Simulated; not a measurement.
# Mg_i (8-fold void) (+2) in a 54-atom cell of MgO (Fm-3m), part 2 of 2

Aim: the structure, spin and electronic states of Mg_i (8-fold void) in MgO (Fm-3m) with charge +2. The model is a cell of 54 host atoms with 1 Mg put in.

Plane-wave PAW DFT, r2SCAN; relaxation and single points of a defect supercell at fixed charge in a uniform background.

So far: The starting structure; Relaxation, r2SCAN.

### 3. Levels and charges at this geometry

Level of this step: plane-wave PAW DFT, r2SCAN; single point of a charged defect supercell on the structure relaxed with r2SCAN; PAW set soft_1.

The relaxed structure is kept and the sampling changed to a 2×2×2 shifted mesh. This run also reports how far each state near the gap is spread.

The sampling is now a 2×2×2 shifted mesh.

File qp2.point/input.yaml:

```yaml
crystal:
  checkpoint: "../qp2.relax.run"
  host: checkpoint
total_charge: 2
basis:
  ecutwfc: 500
  xc_grid: 2
hamiltonian:
  xc: r2scan
  pseudopotentials: { kind: paw, paw: { folder: soft_1 } }
kpoints:
  mp_grid: { grid: [2, 2, 2], shift: [0.5, 0.5, 0.5] }
scf:
  occupations: { method: fermi_dirac, width: 0.01 }
  max_iter: 80
output:
  forces: true
  eigenvalues: true
  charged_corrections:
    epsilon: 3.24
    static_epsilon: 10.37
    defect_position: [0.25, 0.25, 0.916667]
  eigenstates: { localisation: true }
  populations: true
  band_densities: [{ bands: [v1, v1] }, { bands: [c1, c1] }]
  write_density: true
  write_potential: true
  volumetric_format: npy
checkpoint:
  read: "../qp2.relax.run"
  write: "../qp2.point.run"
  compress: false
  write_wavefunctions: false
  write_every: 100000
```

Launch:

```
> dft run input.yaml --threads 4 --pin off --max-ram 7536MiB --backend cpu --events-out ev --progress --plain --runs-dir out
```

Numbers of over 12 decimals in the logs are rounded to 6 here.

Log:

```text
[...]
crystal.checkpoint: the structure is that of <dir>, a `relax` run, at its step 7: its result, under r2scan at a charge of 2 e; 55 atoms read, 0 with a starting moment; crystal.structure_sha256 for this input is
[...]
Crystal: 55 atoms, lattice volume = 502.776 Å³
Basis set: ecut = 500 eV, 12675 PW (Γ), exchange–correlation on 144×144×144 points (8 copies of the dense FFT grid, shifted against one another)
Bands: 275, of which v1, the nominal top of the filled ones, is band 220 counted from 1 (219 counted from 0)
Symmetry: 1 space group operations
[...]
k-points: 4 of 8 (time reversal used)
[...]
SCF iter   6: F=-69396.888805 eV  HF=-69396.888805 eV  |F-HF|=1.70e-8  |Δ(HF+E_count)|=   4.84e-7  Δρ=4.51e-6  dr2=4.98e-8  dr2_τ=8.07e-9  ethr=2.27e-11  ⟨swp⟩=8.8  Hψ=7256  notcnv=0
SCF 1 converged in 6 iterations: F = -69396.888805 eV  dr2 = 4.98e-8
[...]
SCF converged after 6 iterations
Free energy (F): -69396.888805 eV
[...]
Internal energy: -69396.888805 eV  (E = F + TS)
E sigma→0 (E₀):  -69396.888805 eV
Fermi energy:    10.921514 eV
[...]
--- Forces (eV/Å), atoms counted from 1 ---
  atom   1  Mg     0.00188670     0.00170016     0.00615448
  atom   2  O      0.02480233     0.02602830    -0.02439301
  [... 3 atoms left out ...]
  atom   6  O     -0.00403426    -0.00434539    -0.00335018
  atom   7  Mg     0.00425536     0.00990696     0.01079269
  [... 3 atoms left out ...]
  atom  11  Mg     0.00277423     0.00738457     0.00248209
  atom  12  O      0.03480751    -0.03573151     0.03447024
  [... 6 atoms left out ...]
  atom  19  Mg     0.00588055     0.00653040     0.00378279
  [... 4 atoms left out ...]
  atom  24  O     -0.02110953     0.02155786     0.01966907
  atom  25  Mg    -0.01659793    -0.02110629    -0.01687148
  [... 3 atoms left out ...]
  atom  29  Mg     0.01048019     0.00769369     0.00573096
  [... 25 atoms left out ...]
  atom  55  Mg    -0.03222962    -0.00878004    -0.02511738
  max |Σ_I F_I| component: 1.69e-2 eV/Å
--- Charged-cell corrections in eV (Makov–Payne, q = +2.000 e, ε = 3.240 of the electrons, 10.370 with the ions) ---
[...]
E_corr1          = +3.228629  (monopole, q²α_M/2εL)
  F Makov-Payne    = n/a  (the rows are of the electrons' constant alone; dft place-levels tells what screens the charge)
[...]
--- Band table (eV) ---
[...]
[... further k-points left out ...]
--- Löwdin populations: 55 sites ---
  site symbol       q [e]
     0     Mg      8.4280
     1      O      7.4026
  [... 3 atoms left out ...]
     5      O      7.4022
     6     Mg      8.4393
  [... 3 atoms left out ...]
    10     Mg      8.4280
    11      O      7.4027
  [... 6 atoms left out ...]
    18     Mg      8.4393
  [... 4 atoms left out ...]
    23      O      7.4026
    24     Mg      8.4394
  [... 3 atoms left out ...]
    28     Mg      8.4393
  [... 25 atoms left out ...]
    54     Mg      8.4376
  spilling = 0.008420 (of n_electrons = 440.000000)
--- Band densities, each state counted as filled ---
  window                                       electrons  max residual (eV)  cut levels
  bands: [v1, v1]                               2.000000             1.5e-9           1
  bands: [c1, c1]                               2.000000             1.6e-4           0
```

The job ended after 68 s (4 threads of Intel Xeon Platinum 8259CL at 2.50GHz (Skylake/Cascade Lake), shared host; peak memory 3.4 GiB; 4 min of CPU time).

Under r2SCAN at a 2×2×2 shifted mesh the largest force component on this structure is 0.04 eV/Å.

States next to the filling edge at the first k-point, on the run's own zero (eigenstates.tsv). The participation number counts the atoms that a state is spread over, of 55; bands count from 0.

| spin | band | energy (eV) | occupation | participation | largest share on | share |
| --- | --- | --- | --- | --- | --- | --- |
| both | 214 | 7.498 | 2.00 | 15.3 | O18 | 0.10 |
| both | 215 | 7.578 | 2.00 | 14.3 | O52 | 0.17 |
| both | 216 | 7.626 | 2.00 | 22.4 | O40 | 0.09 |
| both | 217 | 7.626 | 2.00 | 22.4 | O16 | 0.10 |
| both | 218 | 7.925 | 2.00 | 20.8 | O46 | 0.10 |
| both | 219 | 7.925 | 2.00 | 20.8 | O50 | 0.09 |
| both | 220 | 13.912 | 0.00 | 48.9 | O2 | 0.03 |
| both | 221 | 15.790 | 0.00 | 43.3 | Mg25 | 0.05 |
| both | 222 | 16.413 | 0.00 | 41.6 | O6 | 0.07 |
| both | 223 | 16.489 | 0.00 | 29.6 | Mg7 | 0.08 |
| both | 224 | 16.490 | 0.00 | 29.6 | Mg19 | 0.08 |

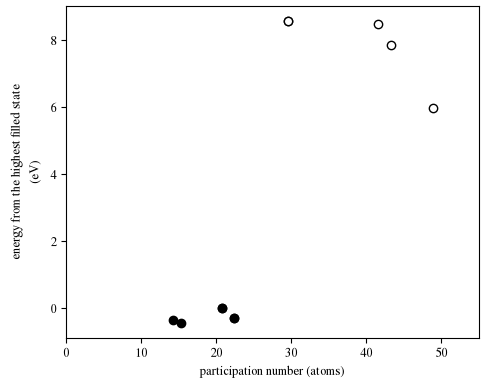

States next to the filling edge at the first k-point: energy against spread. Filled marks are occupied, open marks empty.

Under r2SCAN at the first k-point of a 2×2×2 shifted mesh, the highest filled state is spread over 21 of 55 atoms, and the lowest empty one, 5.99 eV above it, is spread over 49 of 55 atoms.

Valence electrons by atom (Löwdin), nearest atoms first, with the excess over far atoms of the same element, which can also hold differences between inequivalent host sites (the log counts sites from 0):

```csv
atom,distance from the centre (Å),electrons,excess
Mg55,0.01,8.438,0.008
O6,1.82,7.402,-0.016
O12,1.83,7.403,-0.015
O2,1.84,7.403,-0.015
O24,1.84,7.403,-0.015
Mg7,2.22,8.439,0.010
Mg29,2.22,8.439,0.010
Mg19,2.22,8.439,0.010
```

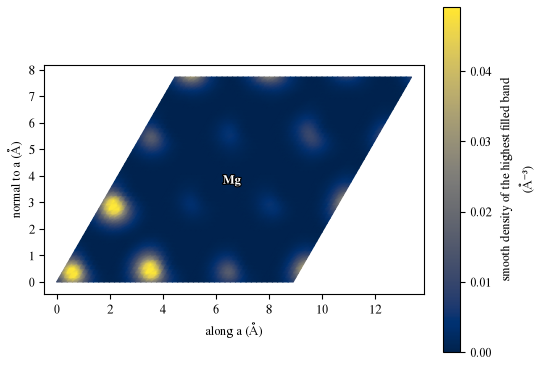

Smooth density of the highest filled band in the ac plane at fractional y = 0.250, through the centre, with atoms of Mg within 0.45 Å of it.

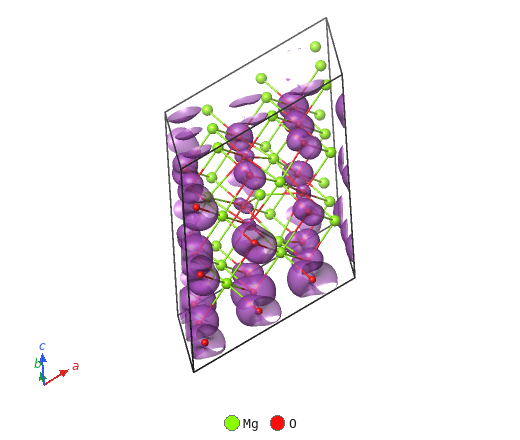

Surface of smooth density of the highest filled band = 0.012 Å⁻³, which holds about 70 % of the integral of its size. Bonds to atoms that aren't drawn are left out.

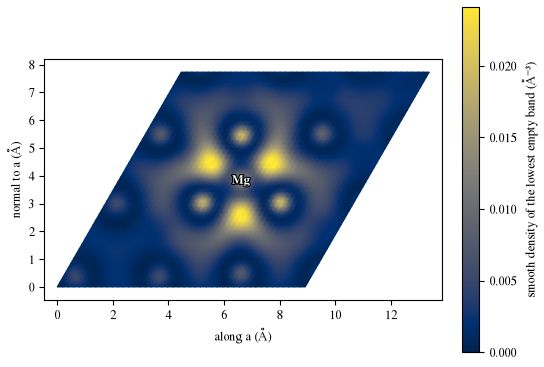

Smooth density of the lowest empty band in the ac plane at fractional y = 0.250, through the centre, with atoms of Mg within 0.45 Å of it.

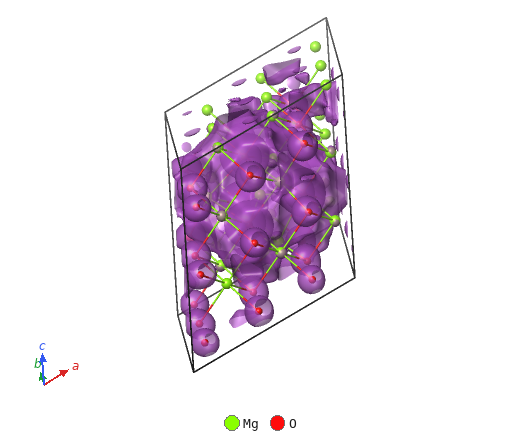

Surface of smooth density of the lowest empty band = 0.0034 Å⁻³, which holds about 70 % of the integral of its size. Bonds to atoms that aren't drawn are left out.

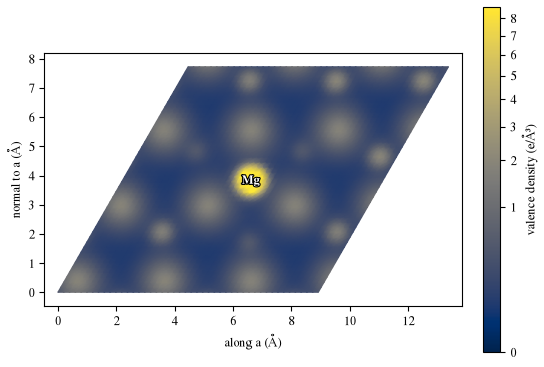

Valence density in the ac plane at fractional y = 0.250, through the centre, with atoms of Mg within 0.45 Å of it. It is the smooth field of the valence electrons, not physical close to the nuclei. The colour scale is stretched toward low values.

From the caveats of place-levels on the r2SCAN run of this state at a 2×2×2 shifted mesh, each cut to its opening words:

- charge +2: it parts from the run at its places by a charge that spreads by about 2.1 Å along one vector (1.3 Å or more is wide), by its potential at epsilon 3.24, taken [...]
- charge +2: its alignment with the host at atomic sites is doubtful: the mean over the far sites moves by -0.1118 eV from their farther parts to their nearer, more than [...]
- charge +2: its displacements don't fall off away from the defect: farther atoms stand 0.016 Å off the host's places

### 4. Results

| Item | Value |
| --- | --- |
| charge | +2 |
| total moment | none, the run has no spin polarisation |
| energy gained in the first finished relaxation of this state as set up | 9.52 eV, from the start as set up |
| largest displacement from the places given at the start | 0.41 Å |
| neighbours of Mg55 | O 1.83, O 1.83, O 1.83, O 1.84, Mg 2.22, Mg 2.23, Mg 2.23, Mg 2.23 Å |
| highest filled state at the first k-point | spread over 21 of 55 atoms |
| lowest empty state at the first k-point | 5.99 eV above it, spread over 49 of 55 atoms |

What this shows: At charge +2 the cell relaxes by 9.52 eV from its start (a figure that depends in part on that start) in its first finished relaxation; after the last one (r2SCAN) atoms stand up to 0.41 Å from the places given at the start; at the first k-point the highest filled state is spread over 21 of 55 atoms and the lowest empty one lies 5.99 eV above it. place-levels (r2SCAN) holds charge +2 at 0 μB, and puts (+2/+1) at 5.69 eV (no change of the lowest state) above the valence top, with a gap of 5.68 eV. The energy fell by 9.522 eV from the randomly displaced start; against the sites as typed, Mg25 ends farthest off, by 0.41 Å, once the mean shift is taken out. Against a neutral run at the same places, place-levels reads the difference in charge as wide (2.06 Å where it is widest against the cell, wide from 1.26 Å); the carrier so read can be that of either run. Keep in mind: the images are only 8.9 Å apart; r2SCAN makes the gap too small and tends to spread out bound carriers.

[Logs are printed without paths, hosts, clocks, repeated set-up lines and the standing remarks that a program may print on its own settings, such as how far it seeks lower states.]

[Hosts, paths, dates, database ids (printed as entryN), source tags and the programs' standing remarks are cut or masked in the printed files.]

[A defect's name tells the site on which it was built; relaxed atoms can leave that site.]

[For some hosts the program warned that the k-mesh of the response run may be too coarse for force constants and the static dielectric constant; such warnings are not shown here.]
